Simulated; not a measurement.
# Run report: SnS$_{5}$, single-point calculation

System: SnS$_{5}$ (P1, 12 atoms in the cell).
Method: DFT PBE, scalar-relativistic, plane waves, PAW, no spin polarisation.

The structure was made by a generator, so it may or may not be a known phase. Figures and captions count atoms from 1; the log counts them from 0 in places.

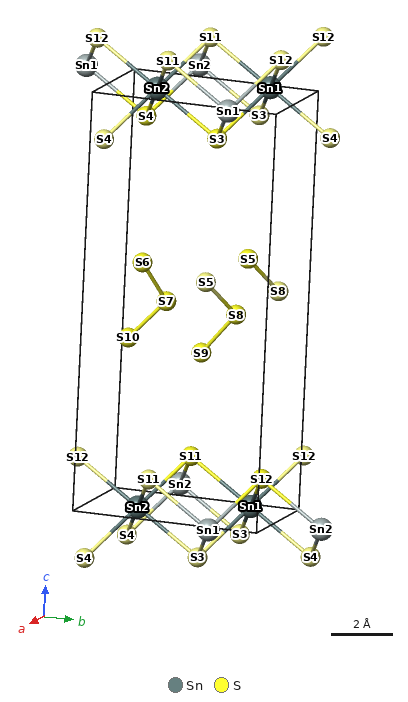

Fig. 1: The input geometry (ball-and-stick view of the cell of the calculation, seen slightly off an axis; neighbours outside the cell are drawn fainter; atoms are numbered from 1 in the order of the input).

**Input file**
```yaml
crystal:
  lattice:
    - [3.7156620462, 0.0, 0.0]
    - [-0.1259980687, 6.5194140578, 0.0]
    - [-1.7219164364, -0.4621796315, 13.8490479733]
  atoms:
    - { symbol: Sn, position: [0.1324883217, 0.76826338, 0.0029650395] }
    - { symbol: Sn, position: [0.631894431, 0.268411128, 0.0029393063] }
    - { symbol: S, position: [0.5830379406, 0.5940597003, 0.8971940096] }
    - { symbol: S, position: [0.0833242188, 0.0940484002, 0.897250119] }
    - { symbol: S, position: [0.3152405099, 0.7329177728, 0.6026595133] }
    - { symbol: S, position: [0.8371296058, 0.2782554979, 0.5988820332] }
    - { symbol: S, position: [0.469792467, 0.3353480994, 0.4890747811] }
    - { symbol: S, position: [0.9088169238, 0.8141397215, 0.5068593963] }
    - { symbol: S, position: [0.790755205, 0.6094064741, 0.3986995779] }
    - { symbol: S, position: [0.3853709407, 0.1195785711, 0.386082818] }
    - { symbol: S, position: [0.1810678988, 0.4428882894, 0.1086909147] }
    - { symbol: S, position: [0.6810815369, 0.9426829651, 0.1087024914] }
basis:
  ecutwfc: 420
kpoints:
  mp_grid: { grid: [6, 4, 2] }
hamiltonian:
  xc: pbe
scf:
  occupations: { method: gaussian, width: 0.1 }
  lower_state_search: "off"
output:
  forces: true
  stress: true
  eigenvalues: true
```

Hardware: 1 thread of Intel Xeon (Granite Rapids), 32 GiB of memory available, shared host.

Launched with:
```bash
dft run input.yaml --threads 1 --pin off --max-ram 2560MiB --backend cpu --events-out ev --progress --plain --runs-dir out
```

**Log**
```
Engine: dft, x86_64-unknown-linux-gnu
Pseudopotentials: kind: paw
Pseudopotential: Sn, paw, valence charge 14, recommended cutoff 420 eV (normal), Sn.paw
Pseudopotential: S, paw, valence charge 6, recommended cutoff 420 eV (normal), S.paw
Functional definition: PBE
  parameter kappa = 0.804
  parameter beta = 0.06672455060314922
  exchange = pbe_x(kappa = kappa, mu = beta*pi^2/3)
  correlation = pbe_c(beta = beta)
Crystal: 12 atoms, lattice volume = 335.478 Å³
Basis set: ecut = 420 eV, 6575 PW (Γ), exchange–correlation on 50×90×192 points (8 copies of the dense FFT grid, shifted against one another)
Bands: 56, of which v1, the nominal top of the filled ones, is band 44 counted from 1 (43 counted from 0)
Symmetry: 1 space group operations
Space group: P1 (ITA 1), of the structure as read, at distance tolerance 6.9e-5 Å
k-points: 28 of 48 (time reversal used)
Non-local potential: Sn, projectors of the file, l = 0: 2, l = 1: 2, l = 2: 2, l = 3: 2
Non-local potential: S, projectors of the file, l = 0: 2, l = 1: 2, l = 2: 2
PAW form: soft (Blöchl's): semilocal exchange-correlation on the pseudo side does not see the compensation charge
PAW one-centre angular grid: Sn, 590 points (default); XC on 64 Gauss nodes
PAW one-centre angular grid: S, 110 points (default); XC on 64 Gauss nodes
Initial density: superposition of atomic densities (neutral atoms: chi_scale 0, normalization atom), corrected by the library's trained network
Initial wavefunctions: pseudopotential atomic-orbital guess
Functional: x = pbe(κ = 0.804, μ = 0.2195149727645171), c = pbe(β = 0.06672455060314922)
SCF iter   1: F=—  HF=-21069.097741 eV  |F-HF|=—  |Δ(HF+E_count)|=         —  Δρ=4.01e-3  dr2=6.55e-2  ethr=1.77e-3  ⟨swp⟩=8.1  Hψ=7124  notcnv=0  defer=23
preconditioner: auto → Resta (q_TF=auto, 2.183 Å⁻¹)  ε∞=4.3  [insulator: Δε(μ)=0.364 eV  Ē_g=9.216 eV  σ=0.100 eV  W_gap=0.99  n_scr=64 (ndim 8)  ℏωp=16.7 eV  f_vac=0.166  D(μ)=0.06/eV (n_scr^D=0)  ε∞_Penn≈4.3]
SCF iter   2: F=—  HF=-21069.082827 eV  |F-HF|=—  |Δ(HF+E_count)|=   1.49e-2  Δρ=2.06e-3  dr2=2.56e-2  ethr=7.44e-5  ⟨swp⟩=2.8  Hψ=2807  notcnv=0  defer=33
SCF iter   3: F=—  HF=-21069.079825 eV  |F-HF|=—  |Δ(HF+E_count)|=   3.00e-3  Δρ=1.24e-3  dr2=2.66e-2  ethr=2.91e-5  ⟨swp⟩=2.0  Hψ=1839  notcnv=0  defer=2
automatic band count: iteration 3 solves 54 bands in place of 56: the levels show a gap, and the empty bands left out lie too high to hold charge; the band table lists the bands solved (type scf.n_extra_bands for more)
SCF iter   4: F=—  HF=-21069.076881 eV  |F-HF|=—  |Δ(HF+E_count)|=   2.94e-3  Δρ=4.36e-4  dr2=3.15e-3  ethr=2.91e-5  ⟨swp⟩=1.9  Hψ=1597  notcnv=0  defer=2
SCF iter   5: F=—  HF=-21069.076207 eV  |F-HF|=—  |Δ(HF+E_count)|=   6.75e-4  Δρ=2.04e-4  dr2=8.35e-4  ethr=3.58e-6  ⟨swp⟩=2.0  Hψ=1990  notcnv=0  defer=2
SCF iter   6: F=—  HF=-21069.075917 eV  |F-HF|=—  |Δ(HF+E_count)|=   2.90e-4  Δρ=1.44e-4  dr2=1.70e-4  ethr=9.49e-7  ⟨swp⟩=2.0  Hψ=2010  notcnv=0  defer=2
SCF iter   7: F=—  HF=-21069.075874 eV  |F-HF|=—  |Δ(HF+E_count)|=   4.27e-5  Δρ=6.06e-5  dr2=2.50e-5  ethr=1.93e-7  ⟨swp⟩=2.5  Hψ=2520  notcnv=0
automatic band count: iteration 7 solves 52 bands in place of 54: the levels show a gap, and the empty bands left out lie too high to hold charge; the band table lists the bands solved (type scf.n_extra_bands for more)
SCF iter   8: F=—  HF=-21069.075768 eV  |F-HF|=—  |Δ(HF+E_count)|=   1.06e-4  Δρ=2.47e-5  dr2=4.11e-6  ethr=2.84e-8  ⟨swp⟩=2.9  Hψ=2576  notcnv=0
SCF iter   9: F=—  HF=-21069.075769 eV  |F-HF|=—  |Δ(HF+E_count)|=   9.10e-7  Δρ=8.79e-6  dr2=5.39e-7  ethr=4.67e-9  ⟨swp⟩=2.0  Hψ=2196  notcnv=0
SCF iter  10: F=—  HF=-21069.075769 eV  |F-HF|=—  |Δ(HF+E_count)|=   2.83e-7  Δρ=3.75e-6  dr2=1.20e-7  ethr=6.12e-10  ⟨swp⟩=2.0  Hψ=2083  notcnv=0
SCF iter  11: F=-21069.075770 eV  HF=-21069.075770 eV  |F-HF|=1.13e-9  |Δ(HF+E_count)|=   4.08e-8  Δρ=1.31e-6  dr2=1.31e-8  ethr=1.14e-10  ⟨swp⟩=10.3  Hψ=5473  notcnv=0
SCF 1 converged in 11 iterations: F = -21069.075770 eV  dr2 = 1.31e-8
  greatest PAW one-centre occupation: 0.993 electrons in one spin orbital (limit 2), on the Sn atom at site 0 (counted from 0), in its partial waves of l = 2
```

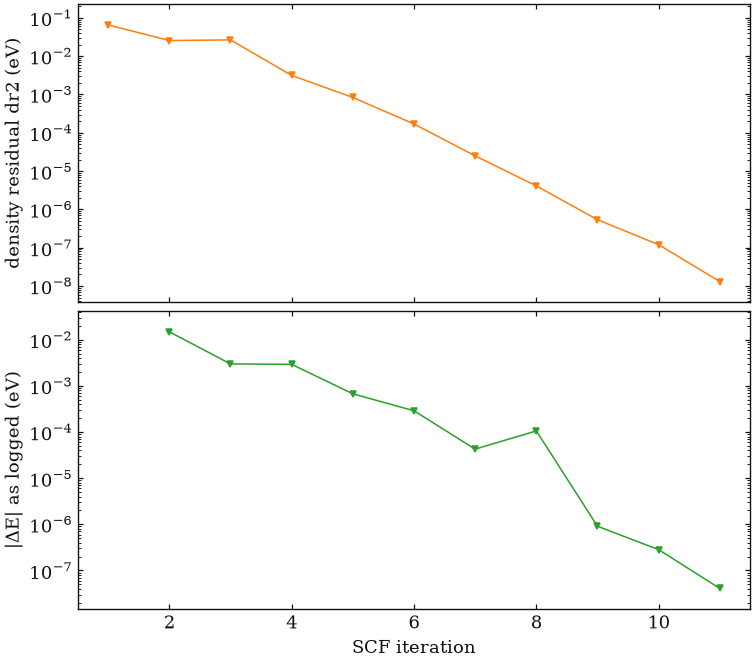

Fig. 2: Convergence of the self-consistent field: density residual dr2 and size of the energy change against the SCF iteration. The residual falls almost steadily, with no more than small rises.

```
SCF converged after 11 iterations
Free energy (F): -21069.075770 eV
Harris-Foulkes:  -21069.075770 eV  (|F-HF|=1.13e-9)
Internal energy: -21069.075245 eV  (E = F + TS)
E sigma→0 (E₀):  -21069.075507 eV
Entropy (-TS):   -0.000525 eV (-0.044 meV/atom)
Fermi energy:    3.568088 eV
--- Per-component energies (eV) ---
  E_band       = -525.803205
  E_kinetic    = 1429.805110
  E_local      = -6885.797771  (includes V_loc(G=0)·N_el)
  E_nonlocal   = 227.818583
  E_hartree    = 3266.646825
  E_xc         = -1724.418420
  E_vxc        = -1051.635611  (∫ρ·V_xc dr)
  E_paw        = -14287.598681  (= ΣΔE_a)
  E_vpaw       = -779.285129  (= ΣTr[D̂ρ^β])
  E_aug_tail   = 0.000015  (compensation charges beyond the density's cutoff)
  E_ewald      = -3095.530906
  E_smearing   = -0.000525  (= −TS)
  E_closure    = -0.000000  (closes the sum)
  Σ components = -21069.075770   (vs F -21069.075770, Δ=0.00e0)
--- Forces (eV/Å), atoms counted from 1 ---
  atom   1  Sn    -0.00748149     0.00034015    -0.00288248
  atom   2  Sn     0.00756698    -0.00114609     0.00214387
  atom   3  S      0.00172682     0.00317345    -0.01241422
  atom   4  S     -0.00816055     0.00679481    -0.01024735
  atom   5  S     -0.06435116     0.03856563    -0.00581614
  atom   6  S     -0.01510881    -0.00295641     0.06082739
  atom   7  S      0.03965726    -0.04125985    -0.13466285
  atom   8  S      0.02188461    -0.02676927     0.04245064
  atom   9  S      0.02976323    -0.02239501    -0.01989479
  atom  10  S     -0.01212738     0.05172228     0.06205707
  atom  11  S      0.00020037    -0.00379348     0.00833915
  atom  12  S      0.00642855    -0.00227812     0.01012623
  max |Σ_I F_I| component: 2.65e-5 eV/Å
--- Stress (GPa, compression-positive) ---
        0.063929      -0.018012      -0.057685
       -0.018012       0.037269      -0.005523
       -0.057685      -0.005523       0.023012
  P = ⅓ Tr σ = 0.0414 GPa (0.414 kbar)
--- Band table (eV; the first three rows and the last of 28) ---
  k-point 0: bands = ["-18.2846", "-18.2254", "-18.2161", "-18.1981", "-18.1941", "-18.1916", "-18.1720", "-18.1655", "-18.1478", "-18.1387", "-13.2516", "-12.4754", "-10.6343", "-9.4937", "-9.0562", "-8.9634", "-8.9511", "-8.4623", "-6.3343", "-5.1330", "-4.0546", "-2.1958", "-2.0242", "-1.5551", "-1.5452", "-1.2608", "-0.8049", "-0.1423", "0.3736", "0.6761", "1.1773", "1.8017", "1.8636", "1.9509", "2.0449", "2.0816", "2.1196", "2.2544", "2.3002", "2.3201", "2.3957", "2.6801", "3.0252", "3.2508", "3.7440", "4.1166", "4.6677", "4.7416", "6.1769", "6.7636", "7.2764", "7.3327"]
  k-point 1: bands = ["-18.2846", "-18.2254", "-18.2161", "-18.1981", "-18.1941", "-18.1916", "-18.1720", "-18.1655", "-18.1478", "-18.1387", "-13.2516", "-12.4754", "-10.6344", "-9.4930", "-9.0562", "-8.9631", "-8.9521", "-8.4624", "-6.3343", "-5.1317", "-4.0546", "-2.2077", "-2.0246", "-1.5786", "-1.5184", "-1.2467", "-0.8062", "-0.1444", "0.3737", "0.6809", "1.1812", "1.7257", "1.9107", "1.9512", "2.0343", "2.1320", "2.1505", "2.2237", "2.3002", "2.3180", "2.3955", "2.6659", "2.9814", "3.2568", "3.7458", "4.1281", "4.7227", "4.7308", "6.1737", "6.7473", "7.2795", "7.3348"]
  k-point 2: bands = ["-18.2751", "-18.2316", "-18.2114", "-18.1974", "-18.1917", "-18.1859", "-18.1738", "-18.1672", "-18.1540", "-18.1462", "-13.1792", "-12.5792", "-10.4774", "-9.4511", "-9.3982", "-9.0958", "-8.8473", "-8.4137", "-6.1510", "-5.2421", "-3.6287", "-2.2861", "-1.9660", "-1.5621", "-1.3070", "-1.2108", "-0.9224", "-0.1439", "0.5225", "0.6588", "0.8407", "0.9350", "1.5935", "1.7833", "1.8288", "1.9346", "2.1056", "2.2411", "2.3651", "2.4911", "2.5108", "2.7594", "3.0336", "3.1994", "3.7505", "4.3811", "4.7418", "5.1736", "6.7166", "6.9222", "7.2060", "7.5373"]
  k-point 27: bands = ["-18.2847", "-18.2822", "-18.2016", "-18.1994", "-18.1980", "-18.1939", "-18.1482", "-18.1449", "-18.1386", "-18.1337", "-12.5724", "-12.3463", "-9.3868", "-9.0167", "-8.9568", "-8.9118", "-8.4605", "-8.3663", "-6.4339", "-5.9146", "-4.0435", "-4.0366", "-2.6575", "-1.8955", "-1.5533", "-1.5501", "-1.4750", "-1.2016", "-0.4450", "-0.4085", "0.1878", "0.3551", "0.6902", "0.7172", "1.2861", "1.9539", "2.1119", "2.1539", "2.1812", "2.2399", "2.3082", "2.4903", "2.9315", "2.9618", "3.9707", "4.1086", "4.6267", "5.6959", "6.5083", "7.1367", "7.2411", "7.4806"]
```

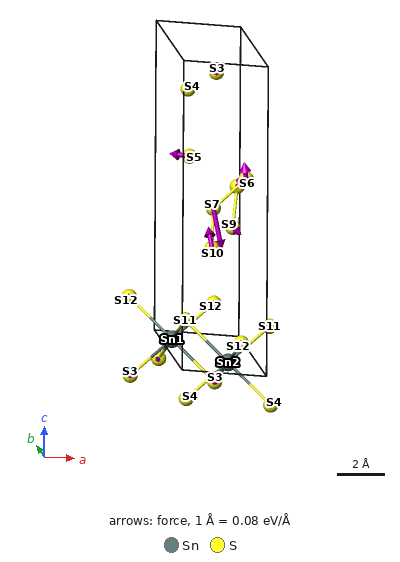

Fig. 3: Forces on the atoms as pink arrows (ball-and-stick view of the cell of the calculation, seen slightly off an axis; bonded neighbours outside the cell are drawn too; atoms are numbered from 1 in the order of the input); the smallest are left out. The largest act on S7 (0.15 eV/Å); S10 (0.08 eV/Å); S5 (0.08 eV/Å); S6 (0.06 eV/Å), among others. The geometry is not a stationary point of this energy.

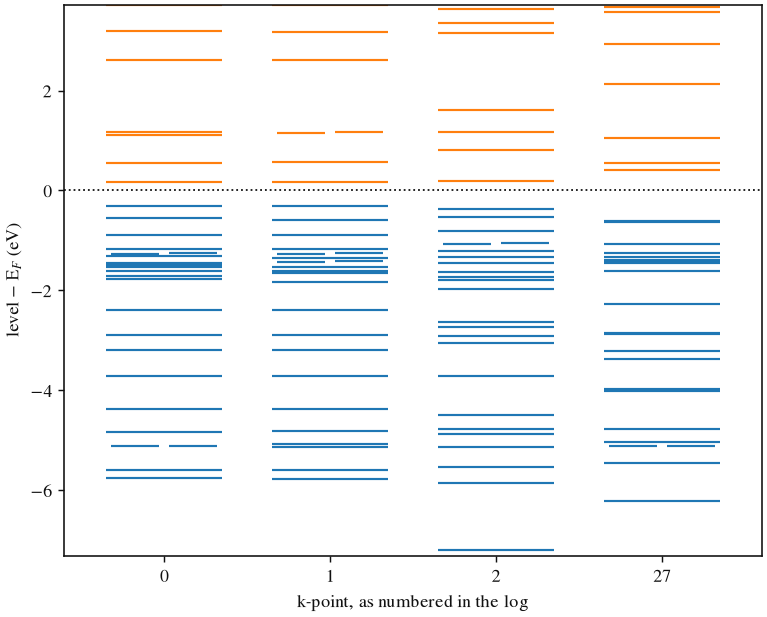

Fig. 4: Kohn–Sham levels near the Fermi level (dotted) at the few k-points that the log prints; levels within 0.02 eV of each other stand side by side. Among these points the highest filled and lowest empty levels are 0.49 eV apart; the gap on the full mesh, 0.35 eV, has an edge at a point that isn't printed.

**Results in brief**

- outcome: converged
- space group (tolerance 0.01 Å): P1 (1)
- electrons treated: 88
- free energy: −21069.0758 eV
- Fermi energy: 3.568 eV
- gap on the k-point mesh: 0.35 eV
- pressure: 0.04 GPa
- largest force (length of the vector): 0.146 eV/Å
- wall time: 22 s
- peak memory: 0.72 GiB
